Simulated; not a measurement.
# GeCN (quartet): PBE, BLYP, r2SCAN, PBE0, B3LYP over vertical spin and charge gaps and displaced geometries, cc-pVDZ

Aim: run GeCN (quartet) with these functionals over vertical spin and charge gaps and displaced geometries, and hold them against the top wave-function level at the same points.

Method: cc-pVDZ, all electrons in the functionals; program: unnamed code, Gaussian basis.

The runs, in order: PBE, BLYP, r2SCAN, PBE0, B3LYP, at charge 0, quartet; charge 0, doublet; charge 0, sextet; charge 1, triplet; charge 1, quintet; displaced geometry v1; displaced geometry v2 (not every functional at every point).

25 further runs of the same task are left out: 1 for a known fault of the program, 12 that didn't finish, 12 set aside as unsound or not needed. Runs told in other sessions of the task aren't counted.

**1. The geometry**

The geometry is a PBE0/def2-TZVP stationary point (not a proven minimum). No spin-orbit coupling is included. The filled d shell of Ge may be among the frozen orbitals whatever the setting's name suggests.

3 atoms, charge 0, spin multiplicity 4.

Atoms are counted from 1 here; the program's logs count them from 0.

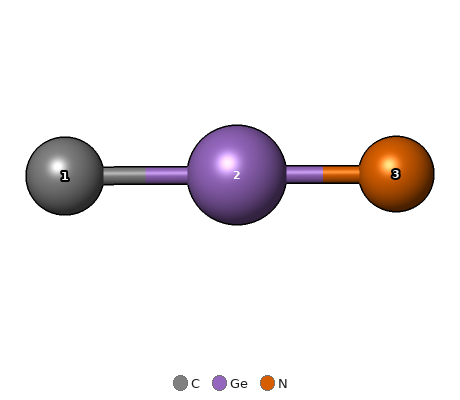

The structure; carbon grey, germanium purple, nitrogen orange; atoms are numbered from 1 in the order of the file.

No dispersion term is added. B3LYP takes the VWN-RPA correlation.

The geometry shown and the zero of energy belong to the point charge 0, quartet. The yardstick, UCCSD(T), and other wave-function levels (R restricted, U unrestricted, valence and pair active spaces) come from earlier runs.

**2. PBE, charge 0, quartet**

The input, in.yaml:

```yaml
crystal:
  periodic: [false, false, false]
  atoms:
    - {symbol: C, position_ang: [0.000000, 0.000000, 1.766200]}
    - {symbol: Ge, position_ang: [0.000000, 0.000000, -0.043800]}
    - {symbol: N, position_ang: [0.000000, 0.000000, -1.722400]}
basis:
  gaussian: {orbitals: cc-pVDZ}
magnetization: {spin_polarized: true, initial_magnetization: 3}
hamiltonian: {xc: {name: PBE}}
output: {orbitals: {seedname: orbitals}}
```

The run is started by

```
$ dft run in.yaml --threads 1 --pin off --events-out ev --progress --plain --max-ram 2393MiB
```

The program printed, cut to the lines that bear on the results:

```text
Functional definition: PBE
  name "PBE"
  cite "Perdew, Burke & Ernzerhof, Phys. Rev. Lett. 77, 3865 (1996) doi:10.1103/PhysRevLett.77.3865"
  parent pbe
[...]
598 factors; integrals over basis functions are off by at most 7.1e-4 eV
[...]
mean field -59024.40286621 eV, -2169.1067971561 hartree, gradient 1.3e-5 eV, S^2 3.832326; 5 other end points of the search recorded, 0 dependent functions left out
reference -59024.40289074 eV, -2169.1067980573 hartree; 24, 21 occupied and 31, 34 virtual orbitals, 598 factors
Total energy: -59024.40289074 eV, -2169.1067980573 hartree
```

Run time: 8 s. Hardware: 1 thread of Arm Neoverse N1, shared host.

From the report: ⟨S²⟩ of the determinant 3.832 (pure quartet: 3.75).

**3. PBE, charge 0, doublet**

in.yaml: that of step 2 with these lines changed.

```diff
@@ -8,3 +8,3 @@
   gaussian: {orbitals: cc-pVDZ}
-magnetization: {spin_polarized: true, initial_magnetization: 3}
+magnetization: {spin_polarized: true, initial_magnetization: 1}
 hamiltonian: {xc: {name: PBE}}
```

Same command.

The program printed, cut to the lines that bear on the results:

```text
Functional definition: PBE
  name "PBE"
  cite "Perdew, Burke & Ernzerhof, Phys. Rev. Lett. 77, 3865 (1996) doi:10.1103/PhysRevLett.77.3865"
  parent pbe
[...]
598 factors; integrals over basis functions are off by at most 7.1e-4 eV
[...]
mean field -59024.67823207 eV, -2169.1169166648 hartree, gradient 6.1e-6 eV, S^2 1.009583; 11 other end points of the search recorded, 0 dependent functions left out
reference -59024.67825518 eV, -2169.1169175141 hartree; 23, 22 occupied and 32, 33 virtual orbitals, 598 factors
Total energy: -59024.67825518 eV, -2169.1169175141 hartree
```

Wall time 28 s (1 thread of Arm Neoverse N1, shared host).

From the report: ⟨S²⟩ of the determinant 1.010 (pure doublet: 0.75).

From charge 0, quartet: -6.4 kcal/mol.

**4. PBE, charge 0, sextet**

in.yaml: that of step 3 with these lines changed.

```diff
@@ -8,3 +8,3 @@
   gaussian: {orbitals: cc-pVDZ}
-magnetization: {spin_polarized: true, initial_magnetization: 1}
+magnetization: {spin_polarized: true, initial_magnetization: 5}
 hamiltonian: {xc: {name: PBE}}
```

Same command.

The program printed, cut to the lines that bear on the results:

```text
Functional definition: PBE
  name "PBE"
  cite "Perdew, Burke & Ernzerhof, Phys. Rev. Lett. 77, 3865 (1996) doi:10.1103/PhysRevLett.77.3865"
  parent pbe
[...]
598 factors; integrals over basis functions are off by at most 7.1e-4 eV
[...]
mean field -59020.47107771 eV, -2168.9623065938 hartree, gradient 1.3e-5 eV, S^2 8.767867; 15 other end points of the search recorded, 0 dependent functions left out
reference -59020.47110224 eV, -2168.9623074953 hartree; 25, 20 occupied and 30, 35 virtual orbitals, 598 factors
Total energy: -59020.47110224 eV, -2168.9623074953 hartree
```

Wall time 18 s (1 thread of Arm Neoverse N1, shared host).

From the report: ⟨S²⟩ of the determinant 8.768 (pure sextet: 8.75).

From charge 0, quartet: +90.7 kcal/mol.

**5. PBE, charge 1, triplet**

in.yaml: that of step 4 with these lines changed.

```diff
@@ -8,3 +8,4 @@
   gaussian: {orbitals: cc-pVDZ}
-magnetization: {spin_polarized: true, initial_magnetization: 5}
+total_charge: 1
+magnetization: {spin_polarized: true, initial_magnetization: 2}
 hamiltonian: {xc: {name: PBE}}
```

The command is unchanged.

The program printed, cut to the lines that bear on the results:

```text
Functional definition: PBE
  name "PBE"
  cite "Perdew, Burke & Ernzerhof, Phys. Rev. Lett. 77, 3865 (1996) doi:10.1103/PhysRevLett.77.3865"
  parent pbe
[...]
598 factors; integrals over basis functions are off by at most 7.1e-4 eV
[...]
mean field -59014.38340046 eV, -2168.7385885812 hartree, gradient 2.2e-5 eV, S^2 2.660743; 19 other end points of the search recorded, 0 dependent functions left out
reference -59014.38342681 eV, -2168.7385895495 hartree; 23, 21 occupied and 32, 34 virtual orbitals, 598 factors
Total energy: -59014.38342681 eV, -2168.7385895495 hartree
```

Run time: 35 s. Hardware: 1 thread of Arm Neoverse N1, shared host.

From the report: ⟨S²⟩ of the determinant 2.661 (pure triplet: 2.00). The determinant of PBE (⟨S²⟩ 2.66) is far from a pure spin state, so its energy mixes those of several spin states; that is harmless only where they are near-degenerate.

From charge 0, quartet: +231.1 kcal/mol.

**6. PBE, charge 1, quintet**

in.yaml: that of step 5 with these lines changed.

```diff
@@ -9,3 +9,3 @@
 total_charge: 1
-magnetization: {spin_polarized: true, initial_magnetization: 2}
+magnetization: {spin_polarized: true, initial_magnetization: 4}
 hamiltonian: {xc: {name: PBE}}
```

The command is unchanged.

The program printed, cut to the lines that bear on the results:

```text
Functional definition: PBE
  name "PBE"
  cite "Perdew, Burke & Ernzerhof, Phys. Rev. Lett. 77, 3865 (1996) doi:10.1103/PhysRevLett.77.3865"
  parent pbe
[...]
598 factors; integrals over basis functions are off by at most 7.1e-4 eV
[...]
mean field -59014.20299586 eV, -2168.7319588342 hartree, gradient 8.4e-6 eV, S^2 6.031802; 6 other end points of the search recorded, 0 dependent functions left out
reference -59014.20302282 eV, -2168.7319598251 hartree; 24, 20 occupied and 31, 35 virtual orbitals, 598 factors
Total energy: -59014.20302282 eV, -2168.7319598251 hartree
```

Run time: 7 s. Hardware: 1 thread of Arm Neoverse N1, shared host.

From the report: ⟨S²⟩ of the determinant 6.032 (pure quintet: 6.00).

From charge 0, quartet: +235.2 kcal/mol.

**7. PBE, displaced geometry v1**

The input, in.yaml:

```yaml
crystal:
  periodic: [false, false, false]
  atoms:
    - {symbol: C, position_ang: [-0.015433, -0.009008, 1.787840]}
    - {symbol: Ge, position_ang: [-0.016266, -0.025151, -0.033313]}
    - {symbol: N, position_ang: [0.031698, 0.034159, -1.754527]}
basis:
  gaussian: {orbitals: cc-pVDZ}
magnetization: {spin_polarized: true, initial_magnetization: 3}
hamiltonian: {xc: {name: PBE}}
output: {orbitals: {seedname: orbitals}}
```

The command is unchanged.

The program printed, cut to the lines that bear on the results:

```text
Functional definition: PBE
  name "PBE"
  cite "Perdew, Burke & Ernzerhof, Phys. Rev. Lett. 77, 3865 (1996) doi:10.1103/PhysRevLett.77.3865"
  parent pbe
[...]
598 factors; integrals over basis functions are off by at most 6.9e-4 eV
[...]
mean field -59024.41000508 eV, -2169.1070595047 hartree, gradient 2.6e-6 eV, S^2 3.847003; 9 other end points of the search recorded, 0 dependent functions left out
reference -59024.41002935 eV, -2169.1070603964 hartree; 24, 21 occupied and 31, 34 virtual orbitals, 598 factors
Total energy: -59024.41002935 eV, -2169.1070603964 hartree
```

Run time: 17 s. Hardware: 1 thread of Arm Neoverse N1, shared host.

From the report: ⟨S²⟩ of the determinant 3.847 (pure quartet: 3.75).

From charge 0, quartet: -0.2 kcal/mol.

**8. PBE, displaced geometry v2**

The input, in.yaml:

```yaml
crystal:
  periodic: [false, false, false]
  atoms:
    - {symbol: C, position_ang: [0.084376, 0.005225, 1.761198]}
    - {symbol: Ge, position_ang: [-0.080498, 0.013599, -0.037209]}
    - {symbol: N, position_ang: [-0.003878, -0.018825, -1.723989]}
basis:
  gaussian: {orbitals: cc-pVDZ}
magnetization: {spin_polarized: true, initial_magnetization: 3}
hamiltonian: {xc: {name: PBE}}
output: {orbitals: {seedname: orbitals}}
```

Launched as before.

The program printed, cut to the lines that bear on the results:

```text
Functional definition: PBE
  name "PBE"
  cite "Perdew, Burke & Ernzerhof, Phys. Rev. Lett. 77, 3865 (1996) doi:10.1103/PhysRevLett.77.3865"
  parent pbe
[...]
598 factors; integrals over basis functions are off by at most 7.0e-4 eV
[...]
mean field -59024.40084221 eV, -2169.1067227753 hartree, gradient 1.1e-5 eV, S^2 3.837740; 10 other end points of the search recorded, 0 dependent functions left out
reference -59024.40086636 eV, -2169.1067236629 hartree; 24, 21 occupied and 31, 34 virtual orbitals, 598 factors
Total energy: -59024.40086636 eV, -2169.1067236629 hartree
```

Wall time 15 s (1 thread of Arm Neoverse N1, shared host).

From the report: ⟨S²⟩ of the determinant 3.838 (pure quartet: 3.75).

From charge 0, quartet: 0.0 kcal/mol.

**9. BLYP, charge 0, quartet**

The input, in.yaml:

```yaml
crystal:
  periodic: [false, false, false]
  atoms:
    - {symbol: C, position_ang: [0.000000, 0.000000, 1.766200]}
    - {symbol: Ge, position_ang: [0.000000, 0.000000, -0.043800]}
    - {symbol: N, position_ang: [0.000000, 0.000000, -1.722400]}
basis:
  gaussian: {orbitals: cc-pVDZ}
magnetization: {spin_polarized: true, initial_magnetization: 3}
hamiltonian: {xc: {name: BLYP}}
```

The command is unchanged.

The program printed, cut to the lines that bear on the results:

```text
Functional definition: BLYP
  name "BLYP"
  cite "Becke, Phys. Rev. A 38, 3098 (1988) doi:10.1103/PhysRevA.38.3098"
  cite "Lee, Yang & Parr, Phys. Rev. B 37, 785 (1988) doi:10.1103/PhysRevB.37.785"
[...]
598 factors; integrals over basis functions are off by at most 7.1e-4 eV
[...]
mean field -59037.11173396 eV, -2169.5738394313 hartree, gradient 5.2e-6 eV, S^2 3.822942; 5 other end points of the search recorded, 0 dependent functions left out
reference -59037.11196851 eV, -2169.5738480509 hartree; 24, 21 occupied and 31, 34 virtual orbitals, 598 factors
Total energy: -59037.11196851 eV, -2169.5738480509 hartree
```

Run time: 8 s. Hardware: 1 thread of Arm Neoverse N1, shared host.

From the report: ⟨S²⟩ of the determinant 3.823 (pure quartet: 3.75).

**10. BLYP, charge 1, quintet**

in.yaml: that of step 9 with these lines changed.

```diff
@@ -8,3 +8,4 @@
   gaussian: {orbitals: cc-pVDZ}
-magnetization: {spin_polarized: true, initial_magnetization: 3}
+total_charge: 1
+magnetization: {spin_polarized: true, initial_magnetization: 4}
 hamiltonian: {xc: {name: BLYP}}
```

Same command.

The program printed, cut to the lines that bear on the results:

```text
Functional definition: BLYP
  name "BLYP"
  cite "Becke, Phys. Rev. A 38, 3098 (1988) doi:10.1103/PhysRevA.38.3098"
  cite "Lee, Yang & Parr, Phys. Rev. B 37, 785 (1988) doi:10.1103/PhysRevB.37.785"
[...]
598 factors; integrals over basis functions are off by at most 7.1e-4 eV
[...]
mean field -59026.99378003 eV, -2169.2020114826 hartree, gradient 2.9e-5 eV, S^2 6.031307; 6 other end points of the search recorded, 0 dependent functions left out
reference -59026.99402028 eV, -2169.2020203119 hartree; 24, 20 occupied and 31, 35 virtual orbitals, 598 factors
Total energy: -59026.99402028 eV, -2169.2020203119 hartree
```

Run time: 7 s. Hardware: 1 thread of Arm Neoverse N1, shared host.

From the report: ⟨S²⟩ of the determinant 6.031 (pure quintet: 6.00).

From charge 0, quartet: +233.3 kcal/mol.

**11. r2SCAN, charge 0, quartet**

in.yaml: that of step 10 with these lines changed.

```diff
@@ -8,4 +8,4 @@
   gaussian: {orbitals: cc-pVDZ}
-total_charge: 1
-magnetization: {spin_polarized: true, initial_magnetization: 4}
-hamiltonian: {xc: {name: BLYP}}
+magnetization: {spin_polarized: true, initial_magnetization: 3}
+hamiltonian: {xc: {name: r2SCAN}}
+output: {forces: true}
```

The command is unchanged.

The program printed:

```text
Functional definition: r2SCAN
  name "r2SCAN"
  cite "Furness, Kaplan, Ning, Perdew & Sun, J. Phys. Chem. Lett. 11, 8208 (2020) doi:10.1021/acs.jpclett.0c02405"
  cite "Furness, Kaplan, Ning, Perdew & Sun, J. Phys. Chem. Lett. 11, 9248 (2020) doi:10.1021/acs.jpclett.0c03077"
  parent r2scan
  parameter k0 = 0.174
  parameter k1 = 0.065
  parameter a1 = 4.9479
  exchange = r2scan_x(k0 = k0, k1 = k1, a1 = a1)
  correlation = r2scan_c
598 factors; integrals over basis functions are off by at most 7.1e-4 eV
mean field evaluation 1: about -59022.5696 eV, gradient 4.8e1 eV
mean field evaluation 2: about -58871.9118 eV, gradient 1.2e2 eV
mean field evaluation 4: about -59015.9234 eV, gradient 5.1e1 eV
mean field evaluation 8: about -59034.2538 eV, gradient 2.1e0 eV
mean field evaluation 16: about -59034.2855 eV, gradient 7.9e-4 eV
mean field evaluation 32: about -59033.8702 eV, gradient 7.7e-6 eV
mean field -59034.28547617 eV, -2169.4699763733 hartree, gradient 1.0e-5 eV, S^2 3.965541; 4 other end points of the search recorded, 0 dependent functions left out
the calculation of the forces begins
reference -59034.28548441 eV, -2169.4699766762 hartree; 24, 21 occupied and 31, 34 virtual orbitals, 598 factors
Total energy: -59034.28548441 eV, -2169.4699766762 hartree
Atom 0 at     0.000000     0.000000     1.766200 Å, force     0.000000    -0.000000     0.100374 eV/Å
Atom 1 at     0.000000     0.000000    -0.043800 Å, force    -0.000000     0.000000     0.468731 eV/Å
Atom 2 at     0.000000     0.000000    -1.722400 Å, force     0.000000    -0.000000    -0.569105 eV/Å
Dipole moment:     0.000000    -0.000000     0.347759 e Å
```

Wall time 18 s (1 thread of Arm Neoverse N1, shared host).

From the report: ⟨S²⟩ of the determinant 3.966 (pure quartet: 3.75).

**12. r2SCAN, charge 0, doublet**

in.yaml: that of step 11 with these lines changed.

```diff
@@ -8,3 +8,3 @@
   gaussian: {orbitals: cc-pVDZ}
-magnetization: {spin_polarized: true, initial_magnetization: 3}
+magnetization: {spin_polarized: true, initial_magnetization: 1}
 hamiltonian: {xc: {name: r2SCAN}}
```

Same command.

The program printed:

```text
Functional definition: r2SCAN
  name "r2SCAN"
  cite "Furness, Kaplan, Ning, Perdew & Sun, J. Phys. Chem. Lett. 11, 8208 (2020) doi:10.1021/acs.jpclett.0c02405"
  cite "Furness, Kaplan, Ning, Perdew & Sun, J. Phys. Chem. Lett. 11, 9248 (2020) doi:10.1021/acs.jpclett.0c03077"
  parent r2scan
  parameter k0 = 0.174
  parameter k1 = 0.065
  parameter a1 = 4.9479
  exchange = r2scan_x(k0 = k0, k1 = k1, a1 = a1)
  correlation = r2scan_c
598 factors; integrals over basis functions are off by at most 7.1e-4 eV
mean field evaluation 1: about -59018.5185 eV, gradient 5.4e1 eV
mean field evaluation 2: about -58807.3446 eV, gradient 1.4e2 eV
mean field evaluation 4: about -58995.8145 eV, gradient 7.6e1 eV
mean field evaluation 8: about -59034.1245 eV, gradient 7.2e-1 eV
mean field evaluation 16: about -59034.3088 eV, gradient 1.5e-3 eV
mean field evaluation 32: about -59034.3003 eV, gradient 5.2e-1 eV
mean field evaluation 64: about -59033.3834 eV, gradient 2.8e-1 eV
mean field evaluation 96: about -59034.3088 eV, gradient 4.6e-3 eV
mean field evaluation 128: about -59033.5735 eV, gradient 8.1e-1 eV
mean field evaluation 160: about -59034.2903 eV, gradient 2.8e-1 eV
mean field -59034.31753114 eV, -2169.4711543717 hartree, gradient 2.8e-6 eV, S^2 1.357313; 15 other end points of the search recorded, 0 dependent functions left out
the calculation of the forces begins
reference -59034.31753915 eV, -2169.4711546663 hartree; 23, 22 occupied and 32, 33 virtual orbitals, 598 factors
Total energy: -59034.31753915 eV, -2169.4711546663 hartree
Atom 0 at     0.000000     0.000000     1.766200 Å, force     0.000000     0.000000     1.622346 eV/Å
Atom 1 at     0.000000     0.000000    -0.043800 Å, force     0.000000    -0.000000     0.218153 eV/Å
Atom 2 at     0.000000     0.000000    -1.722400 Å, force     0.000000    -0.000000    -1.840499 eV/Å
Dipole moment:     0.000000    -0.000000     0.064949 e Å
```

It took 70 s on 1 thread of Arm Neoverse N1, shared host.

From the report: ⟨S²⟩ of the determinant 1.357 (pure doublet: 0.75). The determinant of r2SCAN (⟨S²⟩ 1.36) is far from a pure spin state, so its energy mixes those of several spin states; that is harmless only where they are near-degenerate.

From charge 0, quartet: -0.7 kcal/mol.

**13. r2SCAN, charge 0, sextet**

in.yaml: that of step 12 with these lines changed.

```diff
@@ -8,3 +8,3 @@
   gaussian: {orbitals: cc-pVDZ}
-magnetization: {spin_polarized: true, initial_magnetization: 1}
+magnetization: {spin_polarized: true, initial_magnetization: 5}
 hamiltonian: {xc: {name: r2SCAN}}
```

Launched as before.

The program printed:

```text
Functional definition: r2SCAN
  name "r2SCAN"
  cite "Furness, Kaplan, Ning, Perdew & Sun, J. Phys. Chem. Lett. 11, 8208 (2020) doi:10.1021/acs.jpclett.0c02405"
  cite "Furness, Kaplan, Ning, Perdew & Sun, J. Phys. Chem. Lett. 11, 9248 (2020) doi:10.1021/acs.jpclett.0c03077"
  parent r2scan
  parameter k0 = 0.174
  parameter k1 = 0.065
  parameter a1 = 4.9479
  exchange = r2scan_x(k0 = k0, k1 = k1, a1 = a1)
  correlation = r2scan_c
598 factors; integrals over basis functions are off by at most 7.1e-4 eV
mean field evaluation 1: about -59026.4651 eV, gradient 2.8e1 eV
mean field evaluation 2: about -58990.6673 eV, gradient 7.3e1 eV
mean field evaluation 4: about -59030.3665 eV, gradient 4.3e0 eV
mean field evaluation 8: about -59030.5288 eV, gradient 2.2e-1 eV
mean field evaluation 16: about -59030.5298 eV, gradient 2.2e-4 eV
mean field evaluation 32: about -59029.6578 eV, gradient 1.9e-1 eV
mean field evaluation 64: about -59030.3678 eV, gradient 1.6e0 eV
mean field evaluation 96: about -59030.3785 eV, gradient 1.8e0 eV
mean field -59030.52975725 eV, -2169.3319562486 hartree, gradient 6.4e-6 eV, S^2 8.794948; 15 other end points of the search recorded, 0 dependent functions left out
the calculation of the forces begins
reference -59030.52976535 eV, -2169.3319565465 hartree; 25, 20 occupied and 30, 35 virtual orbitals, 598 factors
Total energy: -59030.52976535 eV, -2169.3319565465 hartree
Atom 0 at     0.000000     0.000000     1.766200 Å, force    -0.000000    -0.000000     4.150008 eV/Å
Atom 1 at     0.000000     0.000000    -0.043800 Å, force     0.000000     0.000000     2.329140 eV/Å
Atom 2 at     0.000000     0.000000    -1.722400 Å, force    -0.000000    -0.000000    -6.479148 eV/Å
Dipole moment:     0.000000    -0.000000     0.261021 e Å
```

It took 62 s on 1 thread of Arm Neoverse N1, shared host.

From the report: ⟨S²⟩ of the determinant 8.795 (pure sextet: 8.75).

From charge 0, quartet: +86.6 kcal/mol.

**14. r2SCAN, charge 1, triplet**

in.yaml: that of step 13 with these lines changed.

```diff
@@ -8,3 +8,4 @@
   gaussian: {orbitals: cc-pVDZ}
-magnetization: {spin_polarized: true, initial_magnetization: 5}
+total_charge: 1
+magnetization: {spin_polarized: true, initial_magnetization: 2}
 hamiltonian: {xc: {name: r2SCAN}}
```

The command is unchanged.

The program printed:

```text
Functional definition: r2SCAN
  name "r2SCAN"
  cite "Furness, Kaplan, Ning, Perdew & Sun, J. Phys. Chem. Lett. 11, 8208 (2020) doi:10.1021/acs.jpclett.0c02405"
  cite "Furness, Kaplan, Ning, Perdew & Sun, J. Phys. Chem. Lett. 11, 9248 (2020) doi:10.1021/acs.jpclett.0c03077"
  parent r2scan
  parameter k0 = 0.174
  parameter k1 = 0.065
  parameter a1 = 4.9479
  exchange = r2scan_x(k0 = k0, k1 = k1, a1 = a1)
  correlation = r2scan_c
598 factors; integrals over basis functions are off by at most 7.1e-4 eV
mean field evaluation 1: about -58986.3183 eV, gradient 7.9e1 eV
mean field evaluation 2: about -58701.1055 eV, gradient 1.5e2 eV
mean field evaluation 4: about -58993.0337 eV, gradient 6.4e1 eV
mean field evaluation 8: about -59024.0318 eV, gradient 5.4e0 eV
mean field evaluation 16: about -59024.2366 eV, gradient 2.9e-3 eV
mean field evaluation 32: about -59023.6275 eV, gradient 2.7e0 eV
mean field evaluation 64: about -59023.8814 eV, gradient 3.8e-2 eV
mean field evaluation 96: about -59023.3102 eV, gradient 5.8e0 eV
mean field evaluation 128: about -59024.2366 eV, gradient 5.1e-5 eV
mean field -59024.23658218 eV, -2169.1006863307 hartree, gradient 5.1e-5 eV, S^2 2.841576; 9 other end points of the search recorded, 0 dependent functions left out
the calculation of the forces begins
reference -59024.23659059 eV, -2169.1006866396 hartree; 23, 21 occupied and 32, 34 virtual orbitals, 598 factors
Total energy: -59024.23659059 eV, -2169.1006866396 hartree
Atom 0 at     0.000000     0.000000     1.766200 Å, force     0.000000    -0.000000     0.715495 eV/Å
Atom 1 at     0.000000     0.000000    -0.043800 Å, force    -0.000000     0.000000     1.072235 eV/Å
Atom 2 at     0.000000     0.000000    -1.722400 Å, force    -0.000000    -0.000000    -1.787730 eV/Å
Dipole moment:     0.000000    -0.000000     0.593776 e Å
```

Run time: 83 s. Hardware: 1 thread of Arm Neoverse N1, shared host.

From the report: ⟨S²⟩ of the determinant 2.842 (pure triplet: 2.00). The determinant of r2SCAN (⟨S²⟩ 2.84) is far from a pure spin state, so its energy mixes those of several spin states; that is harmless only where they are near-degenerate.

From charge 0, quartet: +231.7 kcal/mol.

(Part 1 of 3 ends here.)
